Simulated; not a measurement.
# The antisite Mg_Li in LiMgVO4 (Cmcm) at charge +1, part 2 of 2

Wanted: the geometry of Mg_Li at charge +1 in LiMgVO4 (Cmcm), and the states that it brings. We take a cell of 56 host atoms with 1 Li taken out and 1 Mg put in.

Plane-wave PAW DFT, PBEsol; relaxation and single points of a defect supercell at fixed charge in a uniform background.

So far: The structure; Relaxing the atoms, PBEsol.

## 3. Single point

Level of this step: plane-wave PAW DFT, PBEsol; single point of a charged defect supercell on the structure relaxed with PBEsol.

The relaxed structure is kept and the sampling changed to a 2×2×2 shifted mesh. This run also reports how far each state near the gap is spread.

The sampling is now a 2×2×2 shifted mesh.

Input file qp1.point/input.yaml:

```yaml
crystal:
  checkpoint: "../qp1.relax.run"
  host: checkpoint
total_charge: 1
basis:
  ecutwfc: 420
  xc_grid: 2
hamiltonian:
  xc: pbesol
kpoints:
  mp_grid: { grid: [2, 2, 2], shift: [0.5, 0.5, 0.5] }
scf:
  occupations: { method: fermi_dirac, width: 0.01 }
  max_iter: 80
output:
  forces: true
  eigenvalues: true
  charged_corrections:
    epsilon: [3.63, 3.69, 3.6]
    static_epsilon: [12.15, 8.58, 7.38]
    defect_position: [0.543823, 0.706177, 0.293823]
  eigenstates: { localisation: true }
  populations: true
  band_densities: [{ bands: [v1, v1] }, { bands: [c1, c1] }]
  write_density: true
  write_potential: true
  volumetric_format: npy
checkpoint:
  read: "../qp1.relax.run"
  write: "../qp1.point.run"
  compress: false
  write_wavefunctions: false
  write_every: 100000
```

The run is started by

```
> dft run input.yaml --threads 4 --pin off --max-ram 7536MiB --backend cpu --events-out ev --progress --plain --runs-dir out
```

Numbers of over 12 decimals in the logs are rounded to 6 here.

What it wrote:

```text
[...]
crystal.checkpoint: the structure is that of <dir>, a `relax` run, at its step 6: its result, under pbesol at a charge of 1 e; 56 atoms read, 0 with a starting moment; crystal.structure_sha256 for this input is
[...]
Crystal: 56 atoms, lattice volume = 599.453 Å³
Basis set: ecut = 420 eV, 11639 PW (Γ), exchange–correlation on 144×120×144 points (8 copies of the dense FFT grid, shifted against one another)
Bands: 259, of which v1, the nominal top of the filled ones, is band 203 counted from 1 (202 counted from 0)
Symmetry: 1 space group operations
[...]
k-points: 4 of 8 (time reversal used)
[...]
SCF iter   7: F=-59728.668878 eV  HF=-59728.668878 eV  |F-HF|=3.45e-9  |Δ(HF+E_count)|=   6.70e-8  Δρ=2.46e-6  dr2=3.96e-8  ethr=2.46e-11  ⟨swp⟩=6.5  Hψ=5922  notcnv=0
SCF 1 converged in 7 iterations: F = -59728.668878 eV  dr2 = 3.96e-8
[...]
SCF converged after 7 iterations
Free energy (F): -59728.668878 eV
[...]
Internal energy: -59728.668878 eV  (E = F + TS)
E sigma→0 (E₀):  -59728.668878 eV
Fermi energy:    7.041808 eV
[...]
--- Forces (eV/Å), atoms counted from 1 ---
  atom   1  Li     0.00371373    -0.00731737    -0.00495949
  atom   2  Li    -0.00108167     0.01050509     0.00126333
  [... 4 atoms left out ...]
  atom   7  Mg     0.00085774    -0.01012278    -0.00286975
  [... 10 atoms left out ...]
  atom  18  V      0.01628328    -0.01053700     0.01098365
  atom  19  V      0.01367575    -0.01114158    -0.01096895
  [... 3 atoms left out ...]
  atom  23  V     -0.00881945     0.02332446     0.00560646
  [... 1 atom left out ...]
  atom  25  O     -0.00314591     0.00371848    -0.00031653
  [... 3 atoms left out ...]
  atom  29  O      0.00919731     0.00166517     0.00071199
  [... 1 atom left out ...]
  atom  31  O     -0.01564514    -0.00795482     0.00283265
  [... 19 atoms left out ...]
  atom  51  O     -0.00583965    -0.00219109    -0.00423736
  atom  52  O      0.00866194    -0.01158756    -0.00583735
  [... 2 atoms left out ...]
  atom  55  O     -0.00146630     0.00100493     0.00312158
  [... 1 atom left out ...]
  max |Σ_I F_I| component: 1.91e-5 eV/Å
[...]
F Makov-Payne    = n/a  (the rows are of the electrons' constant alone; dft place-levels tells what screens the charge)
[...]
--- Band table (eV) ---
[...]
[... further k-points left out ...]
--- Löwdin populations: 56 sites ---
  site symbol       q [e]
     0     Li      2.2871
     1     Li      2.2870
  [... 4 atoms left out ...]
     6     Mg      8.4058
  [... 10 atoms left out ...]
    17      V     11.6831
    18      V     11.6831
  [... 3 atoms left out ...]
    22      V     11.6846
  [... 1 atom left out ...]
    24      O      6.8544
  [... 3 atoms left out ...]
    28      O      6.9012
  [... 1 atom left out ...]
    30      O      6.9538
  [... 19 atoms left out ...]
    50      O      6.9023
    51      O      6.9551
  [... 2 atoms left out ...]
    54      O      6.8542
  [... 1 atom left out ...]
  spilling = 0.005398 (of n_electrons = 406.000000)
--- Band densities, each state counted as filled ---
  window                                       electrons  max residual (eV)  cut levels
  bands: [v1, v1]                               2.000000             1.0e-9           0
  bands: [c1, c1]                               2.000000             3.7e-5           0
```

Run time: 50 s. Hardware: 4 threads of Arm Neoverse V1, shared host; peak memory 3 GiB; 3.2 min of CPU time.

The column dr2 measures how far the density is from self-consistency, as an energy; F and HF (Harris–Foulkes) agree once it is small.

Under PBEsol at a 2×2×2 shifted mesh the largest force component on this structure is 0.03 eV/Å.

From eigenstates.tsv, first k-point; energies on the run's zero. The participation number counts the atoms that a state is spread over, of 56; bands count from 0.

| spin | band | energy (eV) | occupation | participation | largest share on | share |
| --- | --- | --- | --- | --- | --- | --- |
| both | 197 | 4.936 | 2.00 | 22.3 | O53 | 0.10 |
| both | 198 | 4.973 | 2.00 | 23.5 | O27 | 0.10 |
| both | 199 | 5.109 | 2.00 | 21.6 | O54 | 0.09 |
| both | 200 | 5.154 | 2.00 | 25.6 | O30 | 0.06 |
| both | 201 | 5.307 | 2.00 | 28.2 | O56 | 0.07 |
| both | 202 | 5.381 | 2.00 | 20.3 | O26 | 0.10 |
| both | 203 | 8.710 | 0.00 | 2.9 | V23 | 0.58 |
| both | 204 | 8.954 | 0.00 | 6.0 | V19 | 0.28 |
| both | 205 | 9.008 | 0.00 | 6.4 | V23 | 0.34 |
| both | 206 | 9.057 | 0.00 | 5.5 | V18 | 0.31 |
| both | 207 | 9.094 | 0.00 | 6.7 | V19 | 0.28 |

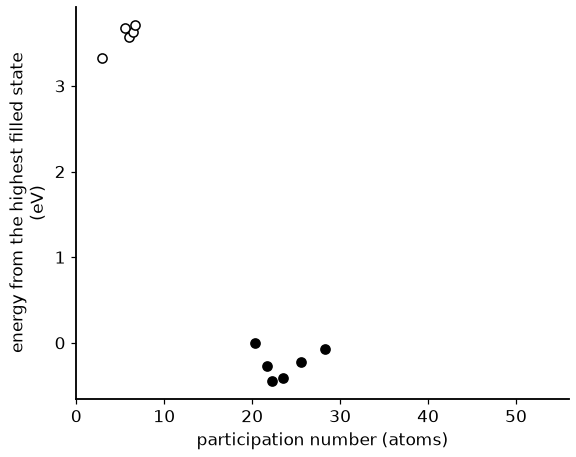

States next to the filling edge at the first k-point: energy against spread. Filled marks are occupied, open marks empty.

Under PBEsol at the first k-point of a 2×2×2 shifted mesh, the highest filled state is spread over 20 of 56 atoms, and the lowest empty one, 3.33 eV above it, is spread over 3 of 56 atoms.

Löwdin populations of the atoms near the centre, and their excess over far atoms of the same element, which can also hold differences between inequivalent host sites (the log counts sites from 0):

```csv
atom,distance from the centre (Å),electrons,excess
Mg7,0.09,8.406,0.005
O55,1.97,6.854,0.027
O25,1.98,6.854,0.027
O31,2.01,6.954,0.127
O52,2.02,6.955,0.128
V23,2.65,11.685,0.001
O29,3.02,6.901,0.074
O51,3.02,6.902,0.075
```

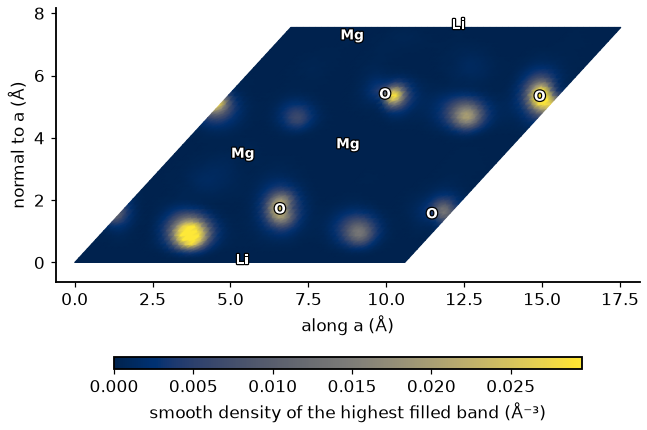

Smooth density of the highest filled band in the ac plane at fractional y = 0.706, through the centre, with atoms of Mg and Li and O within 0.45 Å of it.

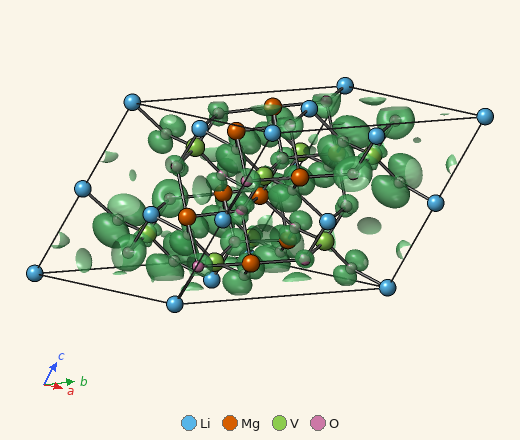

Surface of smooth density of the highest filled band = 0.0097 Å⁻³, which holds about 70 % of the integral of its size. Bonds to atoms that aren't drawn are left out.

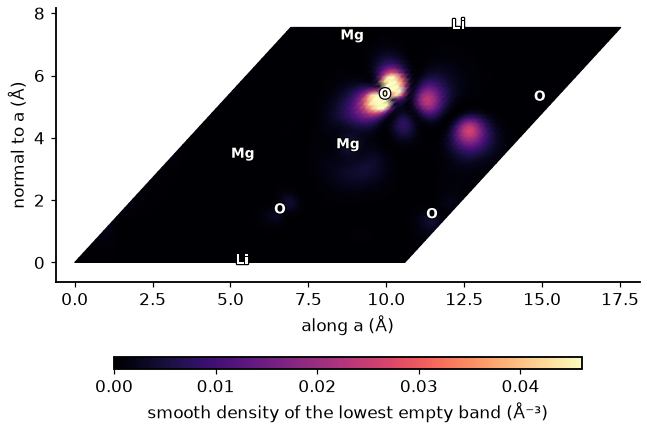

Smooth density of the lowest empty band in the ac plane at fractional y = 0.706, through the centre, with atoms of Mg and Li and O within 0.45 Å of it.

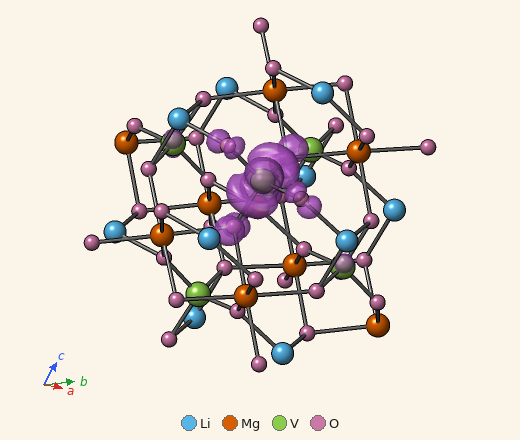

Surface of smooth density of the lowest empty band = 0.044 Å⁻³, which holds about 70 % of the integral of its size. Atoms within 5.5 Å of the centre are drawn.

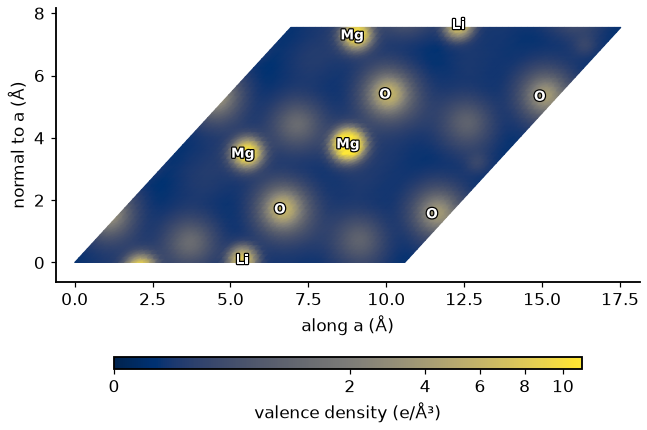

Valence density in the ac plane at fractional y = 0.706, through the centre, with atoms of Mg and Li and O within 0.45 Å of it. It is the smooth field of the valence electrons, not physical close to the nuclei. The colour scale is stretched toward low values.

From the caveats of place-levels on the PBEsol run of this state at a 2×2×2 shifted mesh, each cut to its opening words:

- charge +1: it parts from the run at its places by a charge that spreads by about 2.1 Å along one vector (1.3 Å or more is wide), by its potential at epsilon [3.63, 3.69, [...]
- charge +1: its displacements don't fall off away from the defect: farther atoms stand 0.037 Å off the host's places

## 4. What came out

```
charge                                                                 : +1
total moment                                                           : none, the run has no spin polarisation
energy gained in the first finished relaxation of this state as set up : 1.42 eV, from the randomly displaced start
largest displacement from the ideal sites                              : 0.08 Å
neighbours of Mg7                                                      : O 1.94, O 1.94, O 2.08, O 2.08, V 2.74, O 2.94, O 2.95 Å
move of Mg7 off its site                                               : 0.08 Å
highest filled state at the first k-point                              : spread over 20 of 56 atoms
lowest empty state at the first k-point                                : 3.33 eV above it, spread over 3 of 56 atoms
```

In words: At charge +1 the cell relaxes by 1.42 eV from its start (a figure that depends in part on that start) in its first finished relaxation; after the last one (PBEsol) atoms stand up to 0.08 Å from the ideal sites; at the first k-point the highest filled state is spread over 20 of 56 atoms and the lowest empty one lies 3.33 eV above it. place-levels (PBEsol) holds charge +1 at 0 μB, and puts (+1/0) at 3.03 eV above the valence top, with a gap of 3.41 eV. The energy fell by 1.422 eV from the randomly displaced start; against the sites as typed, Mg7 ends farthest off, by 0.08 Å, once the mean shift is taken out. Against a neutral run at the same places, place-levels reads the difference in charge as wide (2.11 Å where it is widest against the cell, wide from 1.30 Å); the carrier so read can be that of either run. What this leaves open: the images are only 8.4 Å apart; PBEsol makes the gap too small and tends to spread out bound carriers.

[Logs are printed without paths, hosts, clocks, repeated set-up lines and the standing remarks that a program may print on its own settings, such as how far it seeks lower states.]

[Hosts, paths, dates, database ids (printed as entryN), source tags and the programs' standing remarks are cut or masked in the printed files.]

[A defect's name tells the site on which it was built; relaxed atoms can leave that site.]

[For some hosts the program warned that the k-mesh of the response run may be too coarse for force constants and the static dielectric constant; such warnings are not shown here.]
